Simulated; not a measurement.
# SiGeNH (triplet): correlated methods under varied settings

Aim: run SiGeNH (triplet) at one geometry under a spread of methods and options, and see what each costs and gives.

The runs use an electronic-structure code, Gaussian basis; the settings change from run to run.

20 further runs of the same task are left out: 5 that didn't finish, 15 set aside as unsound or not needed.

### Step 1. The geometry

The geometry is a PBE0/def2-TZVP stationary point (not a proven minimum). No spin-orbit coupling is included. The filled d shell of Ge may be among the frozen orbitals whatever the setting's name suggests; the logs give the count.

4 atoms, charge 0, spin multiplicity 3.

Atoms are counted from 1 here; the program's logs count them from 0.

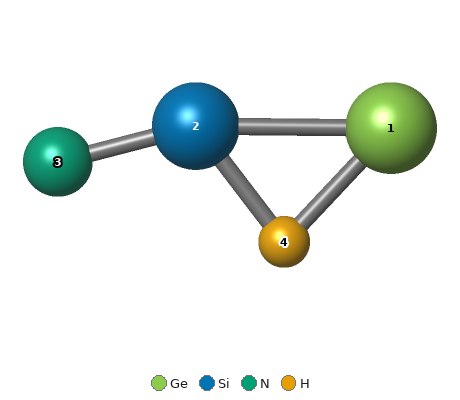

The geometry (germanium green, silicon blue, nitrogen teal, hydrogen amber); atoms are numbered from 1 in the order of the file.

### Step 2. BCCD on UHF/STO-3G

Input file in.yaml:

```yaml
crystal:
  periodic: [false, false, false]
  atoms:
    - {symbol: Ge, position_ang: [0.000000, 0.015989, 1.031008]}
    - {symbol: Si, position_ang: [0.000000, -0.160093, -1.230913]}
    - {symbol: N, position_ang: [0.000000, 0.147866, -2.857153]}
    - {symbol: H, position_ang: [0.000000, 1.253767, -0.299943]}
basis:
  gaussian: {orbitals: STO-3G}
magnetization: {spin_polarized: true, initial_magnetization: 2}
correlation: {method: bccd, electrons: outside_noble_gas}
accuracy: high
output: {forces: true}
```

Run with:

```
$ dft run in.yaml --threads 1 --pin off --events-out ev --progress --plain --max-ram 2393MiB
```

Output (excerpt; [...] marks lines left out):

```text
Functional definition: HF
  name "HF"
  cite "Fock, Z. Phys. 61, 126 (1930) doi:10.1007/BF01340294"
  parent pbe
[...]
506 factors; integrals over basis functions are off by at most 1.3e-8 eV
[...]
mean field -65076.13827707 eV, -2391.5039714914 hartree, gradient 2.4e-8 eV, S^2 2.637265; 13 other end points of the search recorded, 0 dependent functions left out
determinant -65076.13827707 eV, -2391.5039714914 hartree, with singles and doubles -65079.53147467 eV, -2391.6286692035 hartree
determinant -65074.58492774 eV, -2391.4468869565 hartree, with singles and doubles -65078.68059509 eV, -2391.5973999554 hartree
determinant -65073.40829560 eV, -2391.4036465231 hartree, with singles and doubles -65077.48504556 eV, -2391.5534643208 hartree
determinant -65073.36206326 eV, -2391.4019475157 hartree, with singles and doubles -65077.43323151 eV, -2391.5515601894 hartree
determinant -65073.29065657 eV, -2391.3993233684 hartree, with singles and doubles -65076.69512945 eV, -2391.5244354390 hartree
20 core orbitals not correlated, not the lowest: weight in the atoms' cores, before any rotation towards them, 0.967 or more for the frozen orbitals, at most 0.052 for the correlated occupied ones
reference -65076.13827707 eV, -2391.5039714914 hartree; 8, 6 occupied and 5, 7 virtual orbitals, 506 factors
second order -2.08962439 eV of doubles, -0.00000000 eV of singles
cycle   1  -3.39823839 eV  change   -5.0e-3 eV  update   5.1e-2
[...]
cycle  34  -3.36435578 eV  change   5.9e-10 eV  update   1.5e-9
WARN: the results are in doubt because among natural orbitals full CI differs from the method by -0.135 eV
[...]
Total energy: -65079.50263284 eV, -2391.6276092858 hartree
Atom 0 at     0.000000     0.015989     1.031008 Å, force     0.000000     0.029335    -1.677049 eV/Å
Atom 1 at     0.000000    -0.160093    -1.230913 Å, force     0.000000    -0.313154     4.304522 eV/Å
Atom 2 at     0.000000     0.147866    -2.857153 Å, force    -0.000000     0.599871    -2.537987 eV/Å
Atom 3 at     0.000000     1.253767    -0.299943 Å, force    -0.000000    -0.316052    -0.089486 eV/Å
Dipole moment:    -0.000000    -0.080980     0.215705 e Å
In doubt: among natural orbitals full CI differs from the method by -0.135 eV
```

Wall time 7.5 s (1 thread of Arm Neoverse V2, shared host).

From the report: ⟨S²⟩ of the determinant 2.637 (pure triplet: 2.00); correlation -3.3644 eV; largest double amplitude 0.15. The determinant is far from a pure spin state, so its energy mixes those of several spin states (harmless only where they are near-degenerate, as at dissociation). The program marks this result as in doubt; its last lines say why.

### Step 3. HF/STO-3G

in.yaml, as its differences from that of step 2:

```diff
@@ -9,5 +9,4 @@
   gaussian: {orbitals: STO-3G}
-magnetization: {spin_polarized: true, initial_magnetization: 2}
-correlation: {method: bccd, electrons: outside_noble_gas}
-accuracy: high
-output: {forces: true}
+magnetization: {spin_polarized: false, initial_magnetization: 2}
+hamiltonian: {xc: hf}
+output: {forces: true, orbitals: {seedname: orbitals}}
```

The command is unchanged.

Output (excerpt; [...] marks lines left out):

```text
Functional definition: HF
  name "HF"
  cite "Fock, Z. Phys. 61, 126 (1930) doi:10.1007/BF01340294"
  parent pbe
[...]
349 factors; integrals over basis functions are off by at most 3.4e-5 eV
[...]
mean field -65074.74354640 eV, -2391.4527160849 hartree, gradient 1.4e-5 eV, S^2 2.000000; 0 other end points of the search recorded, 0 dependent functions left out
[...]
reference -65074.74354640 eV, -2391.4527160849 hartree; 28, 26 occupied and 5, 7 virtual orbitals, 349 factors
Total energy: -65074.74354640 eV, -2391.4527160849 hartree
Atom 0 at     0.000000     0.015989     1.031008 Å, force    -0.000000     0.259002    -1.581936 eV/Å
Atom 1 at     0.000000    -0.160093    -1.230913 Å, force     0.000000     0.327086     0.697630 eV/Å
Atom 2 at     0.000000     0.147866    -2.857153 Å, force     0.000000     0.008567     0.862117 eV/Å
Atom 3 at     0.000000     1.253767    -0.299943 Å, force    -0.000000    -0.594655     0.022189 eV/Å
Dipole moment:    -0.000000    -0.156127     0.421801 e Å
```

Wall time 0.69 s (1 thread of Arm Neoverse V2, shared host).

### Step 4. CCSD/6-31G

in.yaml, as its differences from that of step 3:

```diff
@@ -8,5 +8,5 @@
 basis:
-  gaussian: {orbitals: STO-3G}
-magnetization: {spin_polarized: false, initial_magnetization: 2}
-hamiltonian: {xc: hf}
-output: {forces: true, orbitals: {seedname: orbitals}}
+  gaussian: {orbitals: 6-31G}
+magnetization: {spin_polarized: true, initial_magnetization: 2}
+hamiltonian: {xc: {name: PBE0}, pseudopotentials: {relativity: none}}
+correlation: {method: ccsd, electrons: valence, diis_vectors: 4}
```

Launched as before.

Output (excerpt; [...] marks lines left out):

```text
Functional definition: PBE0
  name "PBE0"
  cite "Adamo & Barone, J. Chem. Phys. 110, 6158 (1999) doi:10.1063/1.478522"
  cite "Perdew, Burke & Ernzerhof, Phys. Rev. Lett. 77, 3865 (1996) doi:10.1103/PhysRevLett.77.3865"
  parent pbe
[...]
554 factors; integrals over basis functions are off by at most 2.1e-4 eV
[...]
mean field -65874.05200891 eV, -2420.8267602912 hartree, gradient 6.2e-6 eV, S^2 2.088446; 3 other end points of the search recorded, 0 dependent functions left out
15 core orbitals not correlated: weight in the atoms' cores, before any rotation towards them, 1.000 or more for the frozen orbitals, at most 0.000 for the correlated occupied ones
reference -65817.38469035 eV, -2418.7442747446 hartree; 13, 11 occupied and 25, 27 virtual orbitals, 554 factors
second order -9.97405931 eV of doubles, -0.44303908 eV of singles
cycle   1  -9.44442629 eV  change    9.7e-1 eV  update   1.4e-1
[...]
cycle  20  -10.05069898 eV  change   -1.6e-5 eV  update   2.2e-5
WARN: the results are in doubt because among natural orbitals full CI differs from the method by -0.134 eV
Total energy: -65827.43538932 eV, -2419.1136311194 hartree
In doubt: among natural orbitals full CI differs from the method by -0.134 eV
```

It took 5.5 s on 1 thread of Arm Neoverse V2, shared host.

From the report: ⟨S²⟩ of the determinant 2.088 (pure triplet: 2.00); correlation -10.0507 eV; T1 0.013; largest double amplitude 0.10. The orbitals are Kohn-Sham ones, so correlation energy and T1 don't compare with those on Hartree-Fock orbitals. The program marks this result as in doubt; its last lines say why.

### Step 5. CISD/cc-pVDZ

Input file in.yaml:

```yaml
crystal:
  periodic: [false, false, false]
  atoms:
    - {symbol: Ge, position_ang: [0.000000, 0.015989, 1.031008]}
    - {symbol: Si, position_ang: [0.000000, -0.160093, -1.230913]}
    - {symbol: N, position_ang: [0.000000, 0.147866, -2.857153]}
    - {symbol: H, position_ang: [0.000000, 1.253767, -0.299943]}
basis:
  gaussian: {orbitals: cc-pVDZ}
magnetization: {spin_polarized: false, initial_magnetization: 2}
correlation: {active_space: {ras: {orbitals: [6, 2, 36], electrons: 14, max_holes: 2, max_particles: 2}, fixed_orbitals: true}}
scf: {lower_state_search: off}
```

Same command.

Output (excerpt; [...] marks lines left out):

```text
Functional definition: HF
  name "HF"
  cite "Fock, Z. Phys. 61, 126 (1930) doi:10.1007/BF01340294"
  parent pbe
[...]
693 factors; integrals over basis functions are off by at most 1.3e-3 eV
[...]
mean field -65828.34918882 eV, -2419.1472126315 hartree, gradient 1.7e-6 eV, S^2 2.000000; 0 other end points of the search recorded, 0 dependent functions left out
reference -65828.34918882 eV, -2419.1472126315 hartree; 28, 26 occupied and 36, 38 virtual orbitals, 693 factors
state -65836.48108707 eV, -2419.4460543801 hartree
Total energy: -65836.48108707 eV, -2419.4460543801 hartree
Checks for a lower state left out: stability, starts, cluster_reference, orbital_swaps, neighbouring_geometries, increment
```

Run time: 7.5 s. Hardware: 1 thread of Arm Neoverse V2, shared host.

From the report: 204,058 determinants.

### Step 6. HF/def2-SVP

Input file in.yaml:

```yaml
crystal:
  periodic: [false, false, false]
  atoms:
    - {symbol: Ge, position_ang: [0.000000, 0.015989, 1.031008]}
    - {symbol: Si, position_ang: [0.000000, -0.160093, -1.230913]}
    - {symbol: N, position_ang: [0.000000, 0.147866, -2.857153]}
    - {symbol: H, position_ang: [0.000000, 1.253767, -0.299943]}
basis:
  gaussian: {orbitals: def2-SVP}
magnetization: {spin_polarized: true, initial_magnetization: 2}
hamiltonian: {xc: hf, pseudopotentials: {relativity: none}}
output: {forces: true, orbitals: {seedname: orbitals}}
```

Same command.

Output (excerpt; [...] marks lines left out):

```text
Functional definition: HF
  name "HF"
  cite "Fock, Z. Phys. 61, 126 (1930) doi:10.1007/BF01340294"
  parent pbe
[...]
675 factors; integrals over basis functions are off by at most 1.1e-3 eV
[...]
mean field -65818.80356333 eV, -2418.7964173650 hartree, gradient 2.4e-5 eV, S^2 2.489912; 3 other end points of the search recorded, 0 dependent functions left out
[...]
reference -65818.80356333 eV, -2418.7964173650 hartree; 28, 26 occupied and 41, 43 virtual orbitals, 675 factors
Total energy: -65818.80356333 eV, -2418.7964173650 hartree
Atom 0 at     0.000000     0.015989     1.031008 Å, force     0.000000    -0.091032     0.445978 eV/Å
Atom 1 at     0.000000    -0.160093    -1.230913 Å, force     0.000000    -0.146541     1.381361 eV/Å
Atom 2 at     0.000000     0.147866    -2.857153 Å, force    -0.000000     0.333655    -1.507473 eV/Å
Atom 3 at     0.000000     1.253767    -0.299943 Å, force    -0.000000    -0.096082    -0.319866 eV/Å
Dipole moment:     0.000000    -0.077979     0.456882 e Å
```

Run time: 8 s. Hardware: 1 thread of Arm Neoverse V2, shared host.

From the report: ⟨S²⟩ of the determinant 2.490 (pure triplet: 2.00).

### Step 7. BCCD(T) on ROHF/cc-pVDZ

Input file in.yaml:

```yaml
crystal:
  periodic: [false, false, false]
  atoms:
    - {symbol: Ge, position_ang: [0.000000, 0.015989, 1.031008]}
    - {symbol: Si, position_ang: [0.000000, -0.160093, -1.230913]}
    - {symbol: N, position_ang: [0.000000, 0.147866, -2.857153]}
    - {symbol: H, position_ang: [0.000000, 1.253767, -0.299943]}
basis:
  gaussian: {orbitals: cc-pVDZ}
magnetization: {spin_polarized: false, initial_magnetization: 2}
correlation: {method: bccd_t, electrons: outside_noble_gas, diis_vectors: 12}
scf: {omitted_lower_state_checks: [cluster_reference]}
```

The command is unchanged.

Output (excerpt; [...] marks lines left out):

```text
Functional definition: HF
  name "HF"
  cite "Fock, Z. Phys. 61, 126 (1930) doi:10.1007/BF01340294"
  parent pbe
[...]
693 factors; integrals over basis functions are off by at most 1.3e-3 eV
[...]
mean field -65828.34918882 eV, -2419.1472126315 hartree, gradient 1.7e-6 eV, S^2 2.000000; 9 other end points of the search recorded, 0 dependent functions left out
20 core orbitals not correlated: weight in the atoms' cores, before any rotation towards them, 1.000 or more for the frozen orbitals, at most 0.000 for the correlated occupied ones
reference -65828.34918882 eV, -2419.1472126315 hartree; 8, 6 occupied and 36, 38 virtual orbitals, 693 factors
second order -8.14126917 eV of doubles, -0.12672426 eV of singles
cycle   1  -8.74661218 eV  change   -4.7e-1 eV  update   1.4e-1
[...]
cycle  20  -9.28342930 eV  change   -3.1e-6 eV  update   1.0e-5
perturbative correction -0.51271963 eV, -0.0188420987 hartree
Total energy: -65838.14533775 eV, -2419.5072144645 hartree
Checks for a lower state left out: cluster_reference
```

Wall time 7.5 s (1 thread of Arm Neoverse V2, shared host).

From the report: correlation -9.7961 eV; largest double amplitude 0.08.

### Step 8. BCCD on UHF/cc-pVDZ

Input file in.yaml:

```yaml
crystal:
  periodic: [false, false, false]
  atoms:
    - {symbol: Ge, position_ang: [0.000000, 0.015989, 1.031008]}
    - {symbol: Si, position_ang: [0.000000, -0.160093, -1.230913]}
    - {symbol: N, position_ang: [0.000000, 0.147866, -2.857153]}
    - {symbol: H, position_ang: [0.000000, 1.253767, -0.299943]}
basis:
  gaussian: {orbitals: cc-pVDZ, fitting: {mean_field: def2-universal-jkfit}}
magnetization: {spin_polarized: true, initial_magnetization: 2}
correlation: {method: bccd, electrons: outside_noble_gas}
output: {forces: true}
```

The command is unchanged.

Output (excerpt; [...] marks lines left out):

```text
Functional definition: HF
  name "HF"
  cite "Fock, Z. Phys. 61, 126 (1930) doi:10.1007/BF01340294"
  parent pbe
[...]
489 factors; integrals over basis functions are off by at most 3.8e-1 eV
[...]
mean field -65829.06994603 eV, -2419.1736999706 hartree, gradient 9.6e-6 eV, S^2 2.480217; 17 other end points of the search recorded, 0 dependent functions left out
determinant -65829.06994603 eV, -2419.1736999706 hartree, with singles and doubles -65837.67027104 eV, -2419.4897560850 hartree
determinant -65827.83399547 eV, -2419.1282796251 hartree, with singles and doubles -65836.70802372 eV, -2419.4543941482 hartree
determinant -65827.51281394 eV, -2419.1164764214 hartree, with singles and doubles -65836.37011676 eV, -2419.4419762965 hartree
determinant -65826.74491556 eV, -2419.0882566766 hartree, with singles and doubles -65834.96843919 eV, -2419.3904655959 hartree
[...]
reference -65829.06994603 eV, -2419.1736999706 hartree; 8, 6 occupied and 36, 38 virtual orbitals, 489 factors
second order -7.07544339 eV of doubles, -0.00000000 eV of singles
cycle   1  -8.54513535 eV  change    5.5e-2 eV  update   4.5e-2
[...]
cycle  22  -8.56321055 eV  change   -7.8e-9 eV  update   3.1e-7
WARN: the results are in doubt because among natural orbitals full CI differs from the method by -0.140 eV
[...]
Total energy: -65837.63315658 eV, -2419.4883921538 hartree
Atom 0 at     0.000000     0.015989     1.031008 Å, force     0.000000    -0.027103     0.627636 eV/Å
Atom 1 at     0.000000    -0.160093    -1.230913 Å, force    -0.000000    -0.184383     0.573365 eV/Å
Atom 2 at     0.000000     0.147866    -2.857153 Å, force    -0.000000     0.180657    -1.140366 eV/Å
Atom 3 at     0.000000     1.253767    -0.299943 Å, force    -0.000000     0.030829    -0.060634 eV/Å
Dipole moment:    -0.000000    -0.097554     0.578408 e Å
In doubt: among natural orbitals full CI differs from the method by -0.140 eV
```

It took 31 s on 1 thread of Arm Neoverse V2, shared host.

From the report: ⟨S²⟩ of the determinant 2.480 (pure triplet: 2.00); correlation -8.5632 eV; largest double amplitude 0.08. The program marks this result as in doubt; its last lines say why.

### Step 9. MP2 on ROHF/cc-pVDZ

Input file in.yaml:

```yaml
crystal:
  periodic: [false, false, false]
  atoms:
    - {symbol: Ge, position_ang: [0.000000, 0.015989, 1.031008]}
    - {symbol: Si, position_ang: [0.000000, -0.160093, -1.230913]}
    - {symbol: N, position_ang: [0.000000, 0.147866, -2.857153]}
    - {symbol: H, position_ang: [0.000000, 1.253767, -0.299943]}
basis:
  gaussian: {orbitals: cc-pVDZ}
magnetization: {spin_polarized: false, initial_magnetization: 2}
correlation: {method: mp2, electrons: valence}
scf: {lower_state_search: light}
```

Launched as before.

Output (excerpt; [...] marks lines left out):

```text
Functional definition: HF
  name "HF"
  cite "Fock, Z. Phys. 61, 126 (1930) doi:10.1007/BF01340294"
  parent pbe
[...]
693 factors; integrals over basis functions are off by at most 1.3e-3 eV
[...]
mean field -65828.34918882 eV, -2419.1472126315 hartree, gradient 1.7e-6 eV, S^2 2.000000; 9 other end points of the search recorded, 0 dependent functions left out
[...]
15 core orbitals not correlated: weight in the atoms' cores, before any rotation towards them, 1.000 or more for the frozen orbitals, at most 0.000 for the correlated occupied ones
reference -65828.34918882 eV, -2419.1472126315 hartree; 13, 11 occupied and 36, 38 virtual orbitals, 693 factors
second order -8.63035188 eV of doubles, -0.12872070 eV of singles
Total energy: -65837.10826141 eV, -2419.4691026119 hartree
```

Run time: 10 s. Hardware: 1 thread of Arm Neoverse V2, shared host.

### Step 10. CCSD(T) on ROHF/def2-SVP

in.yaml, as its differences from that of step 9:

```diff
@@ -8,5 +8,4 @@
 basis:
-  gaussian: {orbitals: cc-pVDZ}
+  gaussian: {orbitals: def2-SVP}
 magnetization: {spin_polarized: false, initial_magnetization: 2}
-correlation: {method: mp2, electrons: valence}
-scf: {lower_state_search: light}
+correlation: {method: ccsd_t, electrons: outside_noble_gas}
```

Launched as before.

Output (excerpt; [...] marks lines left out):

```text
Functional definition: HF
  name "HF"
  cite "Fock, Z. Phys. 61, 126 (1930) doi:10.1007/BF01340294"
  parent pbe
[...]
675 factors; integrals over basis functions are off by at most 1.1e-3 eV
[...]
mean field -65818.06691984 eV, -2418.7693462160 hartree, gradient 1.1e-6 eV, S^2 2.000000; 17 other end points of the search recorded, 0 dependent functions left out
[...]
determinant -65818.06691984 eV, -2418.7693462160 hartree, with singles and doubles -65827.32130605 eV, -2419.1094386365 hartree
determinant -65817.78511977 eV, -2418.7589902545 hartree, with singles and doubles -65827.28062823 eV, -2419.1079437542 hartree
determinant -65817.69431540 eV, -2418.7556532555 hartree, with singles and doubles -65827.31639692 eV, -2419.1092582293 hartree
determinant -65817.39757393 eV, -2418.7447482075 hartree, with singles and doubles -65826.38827357 eV, -2419.0751503253 hartree
[...]
determinant -65815.11839472 eV, -2418.6609899163 hartree, with singles and doubles -65824.86889246 eV, -2419.0193140994 hartree
determinant -65818.06691984 eV, -2418.7693462160 hartree, with singles and doubles -65827.33893361 eV, -2419.1100864371 hartree
determinant -65817.78511977 eV, -2418.7589902545 hartree, with singles and doubles -65827.31283142 eV, -2419.1091271994 hartree
determinant -65817.69431540 eV, -2418.7556532555 hartree, with singles and doubles -65827.32587540 eV, -2419.1096065571 hartree
20 core orbitals not correlated: weight in the atoms' cores, before any rotation towards them, 1.000 or more for the frozen orbitals, at most 0.000 for the correlated occupied ones
reference -65818.06691984 eV, -2418.7693462160 hartree; 8, 6 occupied and 41, 43 virtual orbitals, 675 factors
second order -8.10966266 eV of doubles, -0.12544221 eV of singles
cycle   1  -9.27201690 eV  change   -3.1e-6 eV  update   3.8e-6
perturbative correction -0.49087057 eV, -0.0180391607 hartree
Total energy: -65827.82980731 eV, -2419.1281257131 hartree
```

It took 40 s on 1 thread of Arm Neoverse V2, shared host.

From the report: correlation -9.7629 eV; T1 0.055; largest double amplitude 0.08.

### Step 11. The runs in one table

Where basis and cores are those of an earlier RCCSDT(Q)/cc-pVDZ run (-65838.2612 eV), and the state is the same kind, the miss against it is given. † marks a result that the program doubts.

| level | correlated | functions | energy (eV) | from RCCSDT(Q) (meV) | time |
| --- | --- | --- | --- | --- | --- |
| BCCD on UHF/STO-3G † | outside noble gas | 33 | -65079.5026 |  | 7.5 s |
| HF/STO-3G |  | 33 | -65074.7435 |  | 0.69 s |
| CCSD/6-31G (on PBE0 orbitals) † | valence | 53 | -65827.4354 |  | 5.5 s |
| CISD/cc-pVDZ | outside noble gas | 64 | -65836.4811 | 1780.1 | 7.5 s |
| HF/def2-SVP |  | 69 | -65818.8036 |  | 8 s |
| BCCD(T) on ROHF/cc-pVDZ | outside noble gas | 64 | -65838.1453 | 115.8 | 7.5 s |
| BCCD on UHF/cc-pVDZ † | outside noble gas | 64 | -65837.6332 | 628.0 | 31 s |
| MP2 on ROHF/cc-pVDZ | valence | 64 | -65837.1083 |  | 10 s |
| CCSD(T) on ROHF/def2-SVP | outside noble gas | 69 | -65827.8298 |  | 40 s |

### Step 12. Outcome

| quantity | value |
| --- | --- |
| runs | 9 |
| quickest | HF/STO-3G, 0.69 s |
| slowest | CCSD(T) on ROHF/def2-SVP, 40 s |

What this shows: Total energies in different bases, with other cores or another treatment of relativity can't be set against each other. CCSD(T) on ROHF/def2-SVP took 57 times as long as HF/STO-3G; the jobs differ in more than the method. Among the correlated runs with a miss given, it spans +116 to +1780 meV.
